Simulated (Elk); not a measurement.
# Optical spectrum of AlAs, level by level, part 2 of 2

Aim: to see which settings the spectrum of AlAs depends on, and what each costs.

Elk 11.2.3 (patched build); DFT, PBE, all-electron APW+lo, Dirac cores, scalar-relativistic bands, independent-particle optical response without local fields.

So far. Step 10 (Scissors of 3 eV): ε∞ goes from 9.89 to 6.35 and the main peak goes from 4.23 to 7.23 eV, at about the same cost with the bands' step included (this step alone took 1.3 s, against 1.3 s).

## Step 11: RPA with local fields

Local fields let the induced charge screen the field inside the cell, which as a rule lowers ε, most along directions where the density is uneven.

This step: DFT, PBE, all-electron APW+lo, Dirac cores, scalar-relativistic bands, RPA, optical limit (Elk 11.2.3 (patched build)).

Input file elk.in:

```
tasks
  320

fxctype
  1

gmaxrf
  2.0

optcomp
  1 1

xctype
  20

nempty
  12

lorbcnd
  .true.

rgkmax
  7.0

swidth
  0.0055124

wplot
  400 100 0
  0.0 0.51449

sppath
  './'

avec
  0.000000000000 5.348680823141 5.348680823141
  5.348680823141 0.000000000000 5.348680823141
  5.348680823141 5.348680823141 0.000000000000

atoms
  2
  'As.in'
  1
  0.750000000000 0.750000000000 0.750000000000   0.000 0.000 0.000
  'Al.in'
  1
  0.000000000000 0.000000000000 0.000000000000   0.000 0.000 0.000

ngridk
  11 11 11
```

Command:

```sh
$ OMP_NUM_THREADS=4 elk
```

What it wrote:

```text
┌─────────────────────────────────┐
│ Elk code version 11.2.3 started │
└─────────────────────────────────┘

Info(readinput): the functional depends on the density's gradient
 muffin-tin radial points multiplied by    2.00000
 (not where nrmtscf is given)

┌────────────────────┐
│ Current task : 320 │
└────────────────────┘
Info(checkmt): changed muffin-tin radius of species 1 (As) from   2.4000 to   2.3907
Info(checkmt): changed muffin-tin radius of species 2 (Al) from   2.2000 to   2.1914

Info(findsymcrys): atomic basis shift (lattice) :
  0.2500000000      0.2500000000      0.2500000000
See GEOMETRY.OUT for new atomic positions

Info(tddftlr):
 Dielectric tensor written to EPSILON_TDDFT_ij.OUT
 Inverse written to EPSINV_TDDFT_ij.OUT
 Macroscopic part written to EPSM_TDDFT_ij.OUT
 for components
  i = 1, j = 1

 Faraday angle parameters Δδ and Δβ written to FARADAY.OUT
 MOKE Kerr angle written to KERR_TDDFT.OUT
 Magnetic linear dichroism (MLD) spectrum written to MLD.OUT

 Note that the q-vector is zero and therefore the head of the
 tensor is a 3 × 3 matrix and the wings are 3 × ngrf matrices

┌──────────────────┐
│ Elk code stopped │
└──────────────────┘
```

The job ended after 2.2 min (4 threads of AMD EPYC 9B45 (Zen 5), shared host; peak memory 0.13 GiB).

This step gave:

```
electronic dielectric constant ε∞, mean over x, y and z (by symmetry where fewer were run) : 8.683
main peak of Im epsilon, first axis                                                        : 4.27 eV
```

The runs together. The Im ε by photon energy; read off at these points:

```tsv
photon energy (eV)	base run	RPA with local fields
0.0	0	-
1.0	0.177	0.150
2.0	1.10	0.998
3.0	8.03	6.89
4.0	21.5	16.3
4.2	28.2	21.7
4.3	27.0	22.6
5.0	16.9	14.3
6.0	6.71	5.97
7.0	5.17	4.91
8.0	2.78	3.16
9.0	2.03	2.15
10.0	1.47	1.84
11.0	0.846	1.02
12.0	0.572	0.690
13.0	0.397	0.461
```

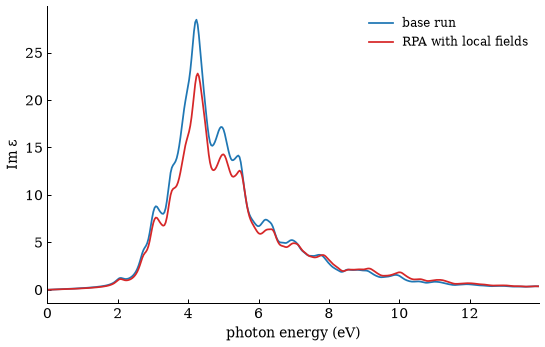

Im ε against photon energy.

ε∞ goes from 9.89 to 8.68 and the main peak goes from 4.23 to 4.27 eV, at 13 times the base run's time with the bands' step included (this step alone took 2.2 min, against 1.3 s).

## Step 12: RPA with local fields with scissors of 0.5 eV

elk.in: that of step 11 with these lines changed.

```diff
@@ -31,2 +31,5 @@
 
+scissor
+  0.018375
+
 sppath
```

Command:

```sh
$ OMP_NUM_THREADS=4 elk
```

What it wrote:

```text
┌─────────────────────────────────┐
│ Elk code version 11.2.3 started │
└─────────────────────────────────┘

Info(readinput): the functional depends on the density's gradient
 muffin-tin radial points multiplied by    2.00000
 (not where nrmtscf is given)

┌────────────────────┐
│ Current task : 320 │
└────────────────────┘
Info(checkmt): changed muffin-tin radius of species 1 (As) from   2.4000 to   2.3907
Info(checkmt): changed muffin-tin radius of species 2 (Al) from   2.2000 to   2.1914

Info(findsymcrys): atomic basis shift (lattice) :
  0.2500000000      0.2500000000      0.2500000000
See GEOMETRY.OUT for new atomic positions

Info(tddftlr):
 Dielectric tensor written to EPSILON_TDDFT_ij.OUT
 Inverse written to EPSINV_TDDFT_ij.OUT
 Macroscopic part written to EPSM_TDDFT_ij.OUT
 for components
  i = 1, j = 1

 Faraday angle parameters Δδ and Δβ written to FARADAY.OUT
 MOKE Kerr angle written to KERR_TDDFT.OUT
 Magnetic linear dichroism (MLD) spectrum written to MLD.OUT

 Note that the q-vector is zero and therefore the head of the
 tensor is a 3 × 3 matrix and the wings are 3 × ngrf matrices

┌──────────────────┐
│ Elk code stopped │
└──────────────────┘
```

The job ended after 2 min (4 threads; peak memory 0.13 GiB; 7.2 min of CPU time).

Read-outs, printed or worked out from the files:

```
electronic dielectric constant ε∞, mean over x, y and z (by symmetry where fewer were run) : 7.945
main peak of Im epsilon, first axis                                                        : 4.770 eV
```

The runs together. Table of Im ε by photon energy; read off at these points:

```tsv
photon energy (eV)	base run	RPA with local fields with scissors of 0.5 eV
0.0	0	-
1.0	0.177	0.0989
2.0	1.10	0.315
3.0	8.03	1.59
4.0	21.5	9.99
4.2	28.2	11.2
4.8	16.0	22.6
5.0	16.9	17.1
6.0	6.71	12.4
7.0	5.17	5.56
8.0	2.78	3.52
9.0	2.03	2.09
10.0	1.47	1.52
11.0	0.846	1.12
12.0	0.572	0.705
13.0	0.397	0.516
```

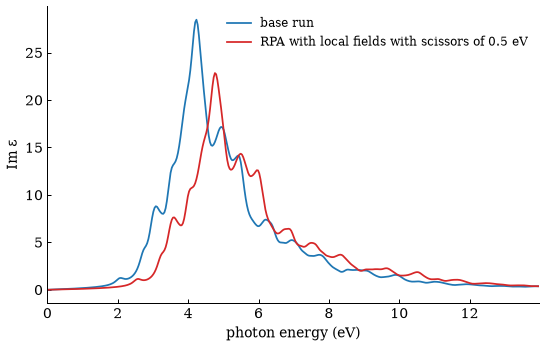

Im ε, plotted against photon energy.

ε∞ goes from 9.89 to 7.95 and the main peak goes from 4.23 to 4.77 eV, at 12 times the base run's time with the bands' step included (this step alone took 2 min, against 1.3 s). Kernel and scissors change together here, so their effects are mixed.

## Step 13: RPA with local fields with scissors of 1 eV

elk.in: that of step 12 with these lines changed.

```diff
@@ -32,3 +32,3 @@
 scissor
-  0.018375
+  0.036749
```

Command:

```sh
$ OMP_NUM_THREADS=4 elk
```

What it wrote:

```text
┌─────────────────────────────────┐
│ Elk code version 11.2.3 started │
└─────────────────────────────────┘

Info(readinput): the functional depends on the density's gradient
 muffin-tin radial points multiplied by    2.00000
 (not where nrmtscf is given)

┌────────────────────┐
│ Current task : 320 │
└────────────────────┘
Info(checkmt): changed muffin-tin radius of species 1 (As) from   2.4000 to   2.3907
Info(checkmt): changed muffin-tin radius of species 2 (Al) from   2.2000 to   2.1914

Info(findsymcrys): atomic basis shift (lattice) :
  0.2500000000      0.2500000000      0.2500000000
See GEOMETRY.OUT for new atomic positions

Info(tddftlr):
 Dielectric tensor written to EPSILON_TDDFT_ij.OUT
 Inverse written to EPSINV_TDDFT_ij.OUT
 Macroscopic part written to EPSM_TDDFT_ij.OUT
 for components
  i = 1, j = 1

 Faraday angle parameters Δδ and Δβ written to FARADAY.OUT
 MOKE Kerr angle written to KERR_TDDFT.OUT
 Magnetic linear dichroism (MLD) spectrum written to MLD.OUT

 Note that the q-vector is zero and therefore the head of the
 tensor is a 3 × 3 matrix and the wings are 3 × ngrf matrices

┌──────────────────┐
│ Elk code stopped │
└──────────────────┘
```

Elapsed: 2.1 min, on 4 threads; peak memory 0.13 GiB.

Numbers from this step:

```
electronic dielectric constant ε∞, mean over x, y and z (by symmetry where fewer were run) : 7.347
main peak of Im epsilon, first axis                                                        : 5.270 eV
```

The runs together. Table of Im ε by photon energy; read off at these points:

```tsv
photon energy (eV)	base run	RPA with local fields with scissors of 1 eV
0.0	0	-
1.0	0.177	0.0701
2.0	1.10	0.190
3.0	8.03	1.03
4.0	21.5	6.93
4.2	28.2	7.14
5.0	16.9	16.4
5.3	13.7	22.7
6.0	6.71	14.4
7.0	5.17	6.03
8.0	2.78	4.98
9.0	2.03	3.22
10.0	1.47	2.19
11.0	0.846	1.88
12.0	0.572	1.05
13.0	0.397	0.709
```

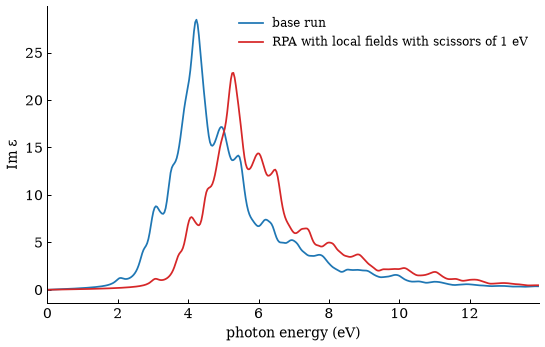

Im ε, plotted against photon energy.

ε∞ goes from 9.89 to 7.35 and the main peak goes from 4.23 to 5.27 eV, at 12 times the base run's time with the bands' step included (this step alone took 2.1 min, against 1.3 s). Kernel and scissors change together here, so their effects are mixed.

## Step 14: Runs side by side

Times include the step that made the bands; memory is that of the last step alone.

Times are for 4 threads of AMD EPYC 9B45 (Zen 5), shared host. The series side by side:

```tsv
no.	run	electronic dielectric constant ε∞, mean over x, y and z (by symmetry where fewer were run)	main peak of Im epsilon, first axis (eV)	time	memory (GiB)
1	independent particles	9.893	4.229	11 s	0.04
2	scissors of 0.25 eV	9.415	4.479	11 s	0.04
3	scissors of 0.5 eV	8.989	4.729	11 s	0.04
4	scissors of 0.75 eV	8.606	4.979	11 s	0.04
5	scissors of 1 eV	8.260	5.229	11 s	0.04
6	scissors of 1.5 eV	7.659	5.730	11 s	0.04
7	scissors of 2 eV	7.153	6.229	11 s	0.04
8	scissors of 3 eV	6.348	7.229	11 s	0.04
9	RPA with local fields	8.683	4.27	2.3 min	0.13
10	RPA with local fields with scissors of 0.5 eV	7.945	4.770	2.2 min	0.13
11	RPA with local fields with scissors of 1 eV	7.347	5.270	2.3 min	0.13
```

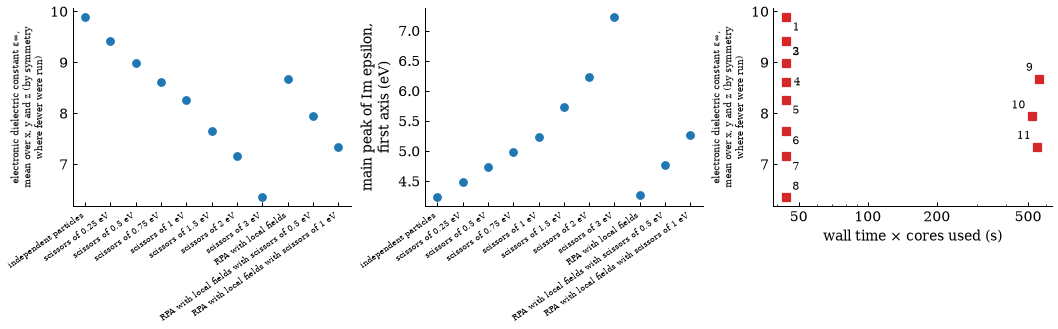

The series as plots; the last panel sets the first result against cost, with the runs numbered as in the table.

## Step 15: Summary of results

```
electronic dielectric constant ε∞, mean over x, y and z (by symmetry where fewer were run) (independent particles) : 9.89
main peak of Im epsilon, first axis                                                                                : 4.23 eV
```

In words: ε∞ moves most in “scissors of 3 eV” (-36 %), “scissors of 2 eV” (-28 %) and “RPA with local fields with scissors of 1 eV” (-26 %). On the mesh the gap is 1.49 eV and the least direct gap 2.06 eV, so on this mesh the band edges lie at different points. Across the runs of step 14 the electronic dielectric constant ε∞, mean over x, y and z (by symmetry where fewer were run) runs from 6.35 (scissors of 3 eV) to 9.89 (independent particles), while the wall time spans a factor of 13. In the base spectrum excitons and phonon-assisted transitions are missing, and so are local fields; PBE gaps are as a rule too small, which pulls the onset down and ε∞ up. The sum runs over mesh points, so small or evenly spaced maxima can still be ripples of the mesh.

[Machine, clock and banner lines and Python warnings are left out of the logs.]

[Logs are printed without paths, hosts, clocks, repeated set-up lines and the standing remarks that a program may print on its own settings, such as how far it seeks lower states.]

[Hosts, paths, dates, database ids (printed as entryN), source tags and the programs' standing remarks are cut or masked in the printed files.]
